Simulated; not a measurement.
Geometry relaxation, with input and output: ZnS

System: ZnS (F-43m, 2 atoms in the cell).
Method: DFT PBE, scalar-relativistic, plane waves, PAW, no spin polarisation.

The structure derives from an entry of the Crystallography Open Database. It belongs to a series of runs on one base structure; here: relaxed at 1 GPa. Figures and captions count atoms from 1; the log counts them from 0 in places.

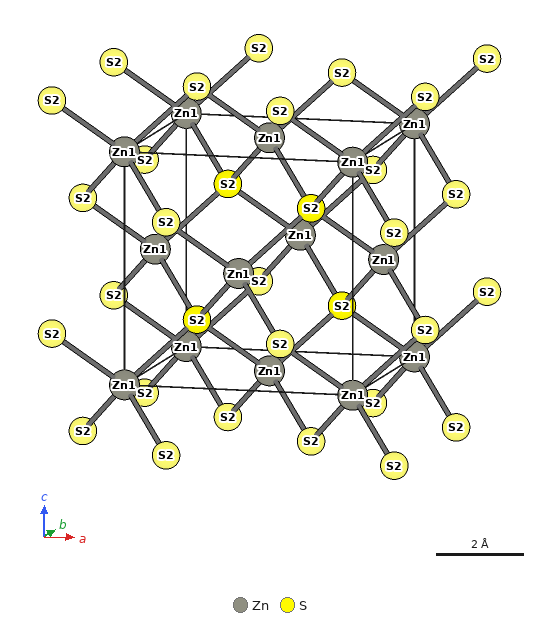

Fig. 1: The starting structure (ball-and-stick view of the cell 4 times as large as that of the calculation, set on its symmetry axes, seen slightly off an axis; neighbours outside the cell are drawn fainter; atoms are numbered from 1 in the order of the input). Near neighbours in the crystal (not all of them lie inside the picture): Zn has 4 S at 2.36 Å; S has 4 Zn at 2.36 Å.

Input file
```yaml
crystal:
  lattice:
    - [0.0, 2.7216977288, 2.7216977288]
    - [2.7216977288, 0.0, 2.7216977288]
    - [2.7216977288, 2.7216977288, 0.0]
  atoms:
    - { symbol: Zn, position: [0.0, 0.0, 0.0] }
    - { symbol: S, position: [0.75, 0.75, 0.75] }
basis:
  ecutwfc: 420
kpoints:
  mp_grid: { grid: [10, 10, 10] }
hamiltonian:
  xc: pbe
scf:
  occupations: { method: fixed }
output:
  forces: true
  stress: true
  eigenvalues: true
relax:
  adjacent_minimum: "off"
  f_tol: 0.001
  max_steps: 60
  cell: { stress_tol: 0.02, p_target: 1.0 }
```

Machine: 1 thread of Intel Xeon (Granite Rapids), 32 GiB of memory available, shared host.

Run as:
```bash
dft run input.yaml --threads 1 --pin off --max-ram 3072MiB --backend cpu --events-out ev --progress --plain --runs-dir out
```

What the program printed
```
Engine: dft, x86_64-unknown-linux-gnu
Pseudopotentials: kind: paw
Pseudopotential: Zn, paw, valence charge 12, recommended cutoff 420 eV (normal), Zn.paw
Pseudopotential: S, paw, valence charge 6, recommended cutoff 420 eV (normal), S.paw
Functional definition: PBE
  parameter kappa = 0.804
  parameter beta = 0.06672455060314922
  exchange = pbe_x(kappa = kappa, mu = beta*pi^2/3)
  correlation = pbe_c(beta = beta)
Crystal: 2 atoms, lattice volume = 40.323 Å³
Basis set: ecut = 420 eV, 749 PW (Γ), exchange–correlation on 54×54×54 points (8 copies of the dense FFT grid, shifted against one another)
Bands: 13, of which v1, the nominal top of the filled ones, is band 9 counted from 1 (8 counted from 0)
Symmetry: 24 space group operations
Space group: F-43m (ITA 216), of the structure as read, at distance tolerance 3.4e-5 Å
k-points: 47 of 1000 (time reversal used)
Non-local potential: Zn, projectors of the file, l = 0: 2, l = 1: 2, l = 2: 3, l = 3: 1
Non-local potential: S, projectors of the file, l = 0: 2, l = 1: 2, l = 2: 2
PAW form: soft (Blöchl's): semilocal exchange-correlation on the pseudo side does not see the compensation charge
PAW one-centre angular grid: Zn, 590 points (default); XC on 64 Gauss nodes
PAW one-centre angular grid: S, 110 points (default); XC on 64 Gauss nodes
Initial density: superposition of atomic densities (neutral atoms: chi_scale 0, normalization atom), corrected by the library's trained network
Initial wavefunctions: pseudopotential atomic-orbital guess
Functional: x = pbe(κ = 0.804, μ = 0.2195149727645171), c = pbe(β = 0.06672455060314922)
SCF iter   1: F=—  HF=-4222.734167 eV  |F-HF|=—  |Δ(HF+E_count)|=         —  Δρ=6.09e-4  dr2=2.06e-4  ethr=1.77e-3  ⟨swp⟩=4.6  Hψ=3177  notcnv=0  defer=87
preconditioner: auto → none  [insulator: Δε(μ)=2.008 eV  Ē_g=12.098 eV  n_scr=14 (ndim 8)  ℏωp=24.8 eV  f_vac=0.030  ε∞_Penn≈5.2]
SCF iter   2: F=—  HF=-4222.734375 eV  |F-HF|=—  |Δ(HF+E_count)|=   2.08e-4  Δρ=4.77e-4  dr2=4.22e-5  ethr=1.15e-6  ⟨swp⟩=2.2  Hψ=1534  notcnv=0  defer=88
SCF iter   3: F=—  HF=-4222.734410 eV  |F-HF|=—  |Δ(HF+E_count)|=   3.56e-5  Δρ=1.53e-4  dr2=6.28e-6  ethr=2.35e-7  ⟨swp⟩=2.0  Hψ=992  notcnv=0  defer=84
SCF iter   4: F=—  HF=-4222.734417 eV  |F-HF|=—  |Δ(HF+E_count)|=   6.91e-6  Δρ=7.13e-5  dr2=9.20e-7  ethr=3.49e-8  ⟨swp⟩=2.0  Hψ=987  notcnv=0  defer=85
SCF iter   5: F=—  HF=-4222.734421 eV  |F-HF|=—  |Δ(HF+E_count)|=   3.55e-6  Δρ=2.83e-5  dr2=2.30e-7  ethr=5.11e-9  ⟨swp⟩=2.0  Hψ=1034  notcnv=0  defer=87
SCF iter   6: F=-4222.734421 eV  HF=-4222.734421 eV  |F-HF|=8.22e-9  |Δ(HF+E_count)|=   3.76e-7  Δρ=3.42e-6  dr2=2.22e-9  ethr=5.56e-10  ⟨swp⟩=7.0  Hψ=3353  notcnv=0
SCF 1 converged in 6 iterations: F = -4222.734421 eV  dr2 = 2.22e-9
  greatest PAW one-centre occupation: 0.983 electrons in one spin orbital (limit 2), on the Zn atom at site 0 (counted from 0), in its partial waves of l = 2
relax step   1: F+E_penalty+E_count = -4222.73442126 eV  Δ(F+E_penalty+E_count) = +0.000e0 eV  max|allowed force component| = 1.943e-16 eV/Å  Δτ_max = 0.0000 Å  P = +0.008 GPa  Ω = 40.323 Å³  (6 SCF iters, dr2 threshold 1.00e-7 eV, accepted)
Crystal: 2 atoms, lattice volume = 39.994 Å³
Initial density: handed on by an earlier stage of this run
Initial wavefunctions: those handed on with the density
iter 1 solved again at ethr=2.91e-7 eV; its pass at ethr=3.10e-3 eV (dr2=5.24e-5 eV) is discarded
SCF iter   1: F=—  HF=-4222.733942 eV  |F-HF|=—  |Δ(HF+E_count)|=         —  Δρ=3.50e-4  dr2=4.64e-5  ethr=2.91e-7  ⟨swp⟩=2.0  Hψ=3624  notcnv=0  defer=89
preconditioner: auto → none  [insulator: Δε(μ)=2.051 eV  Ē_g=12.134 eV  n_scr=14 (ndim 8)  ℏωp=24.9 eV  f_vac=0.029  ε∞_Penn≈5.2]
SCF iter   2: F=—  HF=-4222.733945 eV  |F-HF|=—  |Δ(HF+E_count)|=   3.87e-6  Δρ=1.28e-4  dr2=6.50e-6  ethr=2.58e-7  ⟨swp⟩=2.8  Hψ=986  notcnv=0  defer=89
SCF iter   3: F=—  HF=-4222.733946 eV  |F-HF|=—  |Δ(HF+E_count)|=   7.91e-7  Δρ=1.18e-4  dr2=3.15e-6  ethr=3.61e-8  ⟨swp⟩=2.0  Hψ=987  notcnv=0  defer=89
SCF iter   4: F=-4222.733945 eV  HF=-4222.733946 eV  |F-HF|=1.40e-7  |Δ(HF+E_count)|=   6.24e-7  Δρ=1.39e-5  dr2=6.04e-8  ethr=1.11e-9  ⟨swp⟩=6.0  Hψ=3949  notcnv=0
SCF 2 converged in 4 iterations: F = -4222.733945 eV  dr2 = 6.04e-8
relax step   2: F+E_penalty+E_count = -4222.73394547 eV  Δ(F+E_penalty+E_count) = +4.758e-4 eV  max|allowed force component| = 9.021e-17 eV/Å  Δτ_max = 0.0000 Å  P = +0.588 GPa  Ω = 39.994 Å³  energy of the carried Pulay correction = +1.312e-4 eV  (4 SCF iters, dr2 threshold 2.00e-7 eV, accepted)
Crystal: 2 atoms, lattice volume = 39.764 Å³
iter 1 solved again at ethr=1.58e-7 eV; its pass at ethr=3.10e-3 eV (dr2=2.84e-5 eV) is discarded
SCF iter   1: F=—  HF=-4222.732886 eV  |F-HF|=—  |Δ(HF+E_count)|=         —  Δρ=2.48e-4  dr2=2.43e-5  ethr=1.58e-7  ⟨swp⟩=2.0  Hψ=3623  notcnv=0  defer=87
preconditioner: auto → none  [insulator: Δε(μ)=2.076 eV  Ē_g=12.162 eV  n_scr=14 (ndim 8)  ℏωp=25.0 eV  f_vac=0.029  ε∞_Penn≈5.2]
SCF iter   2: F=—  HF=-4222.732894 eV  |F-HF|=—  |Δ(HF+E_count)|=   7.37e-6  Δρ=9.86e-5  dr2=3.39e-6  ethr=1.35e-7  ⟨swp⟩=2.4  Hψ=850  notcnv=0  defer=89
SCF iter   3: F=—  HF=-4222.732894 eV  |F-HF|=—  |Δ(HF+E_count)|=   7.68e-7  Δρ=7.89e-5  dr2=1.54e-6  ethr=1.88e-8  ⟨swp⟩=2.0  Hψ=987  notcnv=0  defer=89
SCF iter   4: F=-4222.732894 eV  HF=-4222.732894 eV  |F-HF|=1.38e-7  |Δ(HF+E_count)|=   2.67e-7  Δρ=1.46e-5  dr2=5.67e-8  ethr=1.11e-9  ⟨swp⟩=5.7  Hψ=3920  notcnv=0
SCF 3 converged in 4 iterations: F = -4222.732894 eV  dr2 = 5.67e-8
relax step   3: F+E_penalty+E_count = -4222.73289391 eV  Δ(F+E_penalty+E_count) = +1.052e-3 eV  max|allowed force component| = 6.245e-17 eV/Å  Δτ_max = 0.0000 Å  P = +1.009 GPa  Ω = 39.764 Å³  energy of the carried Pulay correction = +2.235e-4 eV  (4 SCF iters, dr2 threshold 2.00e-7 eV, accepted)
Initial wavefunctions: pseudopotential atomic-orbital guess (no wavefunctions were taken with the density)
iter 1 solved again at ethr=1.94e-7 eV; its pass at ethr=3.10e-3 eV (dr2=3.49e-5 eV) is discarded
SCF iter   1: F=—  HF=-4222.732663 eV  |F-HF|=—  |Δ(HF+E_count)|=         —  Δρ=1.47e-5  dr2=2.57e-8  ethr=1.94e-7  ⟨swp⟩=2.9  Hψ=4820  notcnv=0  defer=87
SCF iter   2: F=—  HF=-4222.732674 eV  |F-HF|=—  |Δ(HF+E_count)|=   1.09e-5  Δρ=4.46e-5  dr2=4.05e-7  ethr=1.43e-10  ⟨swp⟩=3.3  Hψ=1309  notcnv=0  defer=70
SCF iter   3: F=—  HF=-4222.732674 eV  |F-HF|=—  |Δ(HF+E_count)|=   5.20e-8  Δρ=5.80e-6  dr2=1.20e-8  ethr=1.43e-10  ⟨swp⟩=2.2  Hψ=1071  notcnv=0  defer=70
SCF iter   4: F=—  HF=-4222.732673 eV  |F-HF|=—  |Δ(HF+E_count)|=   9.47e-9  Δρ=1.73e-6  dr2=9.03e-10  ethr=6.68e-11  ⟨swp⟩=2.0  Hψ=989  notcnv=0  defer=70
SCF iter   5: F=—  HF=-4222.732673 eV  |F-HF|=—  |Δ(HF+E_count)|=  1.30e-10  Δρ=5.48e-7  dr2=8.25e-11  ethr=5.01e-12  ⟨swp⟩=2.0  Hψ=1034  notcnv=0  defer=70
SCF iter   6: F=-4222.732673 eV  HF=-4222.732673 eV  |F-HF|=1.82e-12  |Δ(HF+E_count)|=  1.04e-10  Δρ=7.40e-8  dr2=1.43e-12  ethr=1.00e-12  ⟨swp⟩=6.5  Hψ=3996  notcnv=0
SCF 4 converged in 6 iterations: F = -4222.732673 eV  dr2 = 1.43e-12
relax step   4: F+E_penalty+E_count = -4222.73267349 eV  Δ(F+E_penalty+E_count) = +2.204e-4 eV  max|allowed force component| = 8.789e-17 eV/Å  Δτ_max = 0.0000 Å  P = +1.009 GPa  Ω = 39.764 Å³  stress off target by 8.78e-3 GPa  SCF on the basis re-selected at this cell (its energy is not comparable with the rows above)  (6 SCF iters)
```

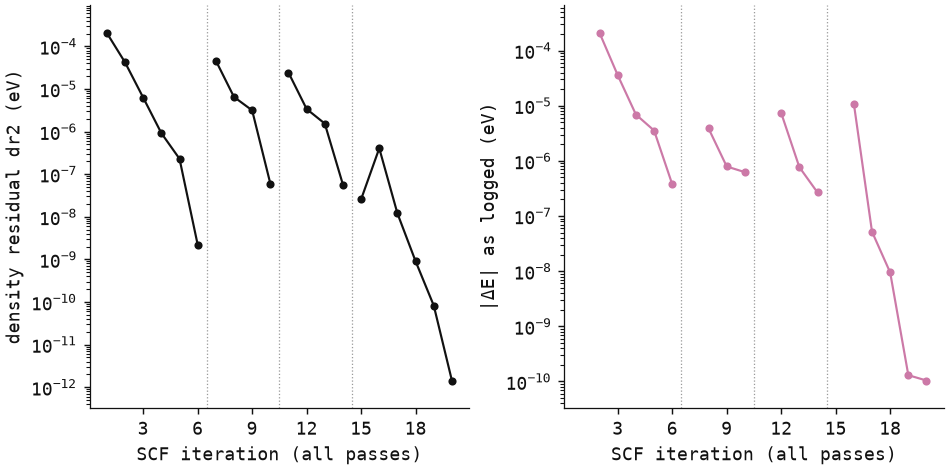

Fig. 2: Convergence of the self-consistent field: density residual dr2 and size of the energy change against the SCF iteration. The dotted lines part the SCF passes of the relaxation: geometry steps, rejected trials and re-solves on a re-selected basis. The passes take 6, 4, 4 and 6 iterations.

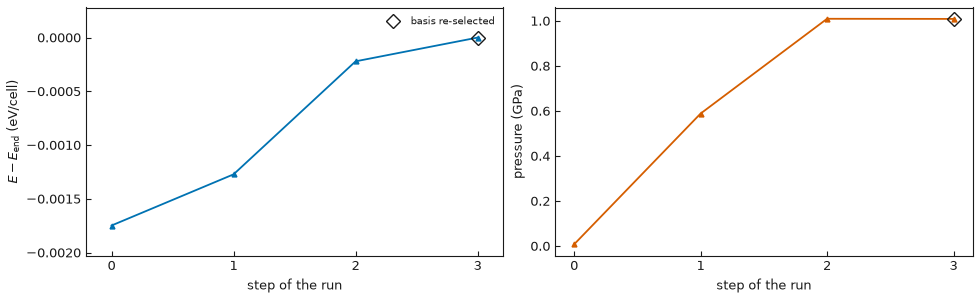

Fig. 3: Progress of the relaxation, step by step (the first geometry is step 0 here and step 1 in the log). Over 2 geometry steps the energy rises by 1.5 meV per cell of the calculation. With the target pressure of 1 GPa, the enthalpy E + pV changes by −2.0 meV per cell of the calculation. All forces vanish by symmetry, so only the cell relaxes. Pressure: 0.01 GPa at the start and 1.01 GPa at the end. The atoms keep their places relative to the cell (all moves are under 0.005 Å). A last SCF at the same geometry on a re-selected plane-wave basis shifts the energy by +0.2 meV per cell of the calculation.

```
basis re-selected at this cell: Δ(F+E_penalty+E_count) = +2.204e-4 eV, ΔP = -0.001 GPa vs the last step (what re-selecting the basis moved, of the pressure what is left beyond the Pulay correction that the steps carried, after the strain that the cell walked since its last selection, with what the two solves' SCF thresholds leave and, on support functions, any second-order correction that the steps lacked; it is no measure of the basis error at this ecutwfc). This SCF's stress stands 8.78e-3 GPa from its target on what of the cell is left free (relax.cell.stress_tol is 2.00e-2 GPa) and its largest allowed force component is 8.79e-17 eV/Å (relax.f_tol is 1.00e-3 eV/Å): within both
SCF converged after 6 iterations
Free energy (F): -4222.732673 eV
Harris-Foulkes:  -4222.732673 eV  (|F-HF|=1.82e-12)
Internal energy: -4222.732673 eV  (E = F + TS)
E sigma→0 (E₀):  -4222.732673 eV
Fermi energy:    5.685182 eV
--- Per-component energies (eV) ---
  E_band       = 3.750476
  E_kinetic    = 238.157653
  E_local      = -2046.021350  (includes V_loc(G=0)·N_el)
  E_nonlocal   = 642.786315
  E_hartree    = 855.359077
  E_xc         = -234.314756
  E_vxc        = -139.437461  (∫ρ·V_xc dr)
  E_paw        = -2428.588659  (= ΣΔE_a)
  E_vpaw       = -402.452479  (= ΣTr[D̂ρ^β])
  E_aug_tail   = -0.000350  (compensation charges beyond the density's cutoff)
  E_ewald      = -1250.110604
  E_smearing   = -0.000000  (= −TS)
  E_closure    = 0.000000  (closes the sum)
  Σ components = -4222.732673   (vs F -4222.732673, Δ=0.00e0)
--- Forces (eV/Å), atoms counted from 1 ---
  atom   1  Zn     0.00000000     0.00000000     0.00000000
  atom   2  S      0.00000000    -0.00000000    -0.00000000
  max |Σ_I F_I| component: 2.78e-17 eV/Å
--- Stress (GPa, compression-positive) ---
        1.008777      -0.000000      -0.000000
       -0.000000       1.008777       0.000000
       -0.000000       0.000000       1.008777
  P = ⅓ Tr σ = 1.0088 GPa (10.088 kbar)
--- Band table (eV; the first three rows and the last of 47) ---
  k-point 0: bands = ["-7.4034", "-0.6191", "-0.6191", "-0.6191", "-0.1281", "-0.1281", "5.6852", "5.6852", "5.6852", "7.7606", "12.0605", "12.0605", "12.0605"]
  k-point 1: bands = ["-7.3288", "-0.6189", "-0.6056", "-0.6056", "-0.1293", "-0.1293", "4.8983", "5.5893", "5.5893", "8.3721", "11.9696", "12.2284", "12.2284"]
  k-point 2: bands = ["-7.1231", "-0.6001", "-0.5720", "-0.5720", "-0.1293", "-0.1293", "3.5520", "5.3563", "5.3563", "9.0286", "12.1906", "12.5634", "12.5634"]
  k-point 46: bands = ["-6.1768", "-0.5008", "-0.3373", "-0.2196", "-0.1298", "0.2468", "1.1373", "3.0211", "3.0468", "10.9876", "11.3789", "14.0089", "14.2199"]
--- Relaxed structure (3 steps of the walk, 3 accepted, 1 SCFs on fresh bases) ---
  F+E_penalty+E_count = -4222.73267349 eV   max|allowed force component| = 8.789e-17 eV/Å   (the final SCF, on the basis selected at the relaxed cell)
  cell:  # Å, volume = 39.7638 Å³
    - [4.764172850757377e-33, 2.7090649735469228, 2.7090649735469228]
    - [2.7090649735469228, 2.598639736776751e-33, 2.7090649735469228]
    - [2.7090649735469228, 2.7090649735469228, 3.5667604230269135e-33]
  atoms:
    - { symbol: Zn, position: [4.106596274269753e-34, 2.691354659444008e-34, -6.4653322989793255e-34] }
    - { symbol: S, position: [0.75, 0.75, 0.75] }
```

Trajectory as extended XYZ (Å, eV, eV/Å), 4 frames, from step=1 to step=4
```
2
Lattice="0.0000 2.7217 2.7217 2.7217 0.0000 2.7217 2.7217 2.7217 0.0000" Properties=species:S:1:pos:R:3:forces:R:3 step=1 energy=-4222.73442 pressure_GPa=0.01
Zn    0.0000    0.0000    0.0000    0.0000   0.0000   0.0000
S     4.0825    4.0825    4.0825    0.0000   0.0000   0.0000
2
Lattice="0.0000 2.7143 2.7143 2.7143 0.0000 2.7143 2.7143 2.7143 0.0000" Properties=species:S:1:pos:R:3:forces:R:3 step=2 energy=-4222.73394 pressure_GPa=0.59
Zn    0.0000    0.0000    0.0000    0.0000   0.0000   0.0000
S     4.0714    4.0714    4.0714    0.0000   0.0000   0.0000
2
Lattice="0.0000 2.7091 2.7091 2.7091 0.0000 2.7091 2.7091 2.7091 0.0000" Properties=species:S:1:pos:R:3:forces:R:3 step=3 energy=-4222.73289 pressure_GPa=1.01
Zn    0.0000    0.0000    0.0000    0.0000   0.0000   0.0000
S     4.0636    4.0636    4.0636    0.0000   0.0000   0.0000
2
Lattice="0.0000 2.7091 2.7091 2.7091 0.0000 2.7091 2.7091 2.7091 0.0000" Properties=species:S:1:pos:R:3:forces:R:3 step=4 energy=-4222.73267 pressure_GPa=1.01
Zn    0.0000    0.0000    0.0000    0.0000   0.0000   0.0000
S     4.0636    4.0636    4.0636    0.0000   0.0000   0.0000
```

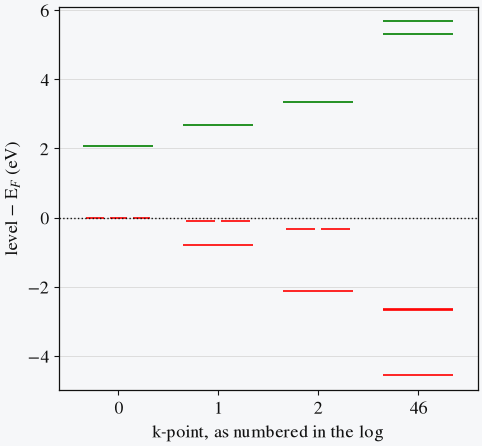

Fig. 4: Kohn–Sham levels near the Fermi level (dotted) at the few k-points that the log prints; levels within 0.02 eV of each other stand side by side. Among these points the highest filled and lowest empty levels are 2.08 eV apart, which is the gap on the mesh.

Key numbers

| quantity | value |
| --- | --- |
| outcome | converged |
| space group (tolerance 0.01 Å) | F-43m (216) |
| electrons treated | 18 |
| free energy | −4222.7327 eV |
| Fermi energy | 5.685 eV |
| gap on the k-point mesh | 2.08 eV |
| pressure | 1.01 GPa |
| final volume | 39.76 Å³ |
| largest force (length of the vector) at the end | under 0.001 eV/Å |
| final cell | a = 3.831 Å, b = 3.831 Å, c = 3.831 Å, α = 60.00°, β = 60.00°, γ = 60.00° |
| wall time | 9.3 s |
| peak memory | 0.39 GiB |
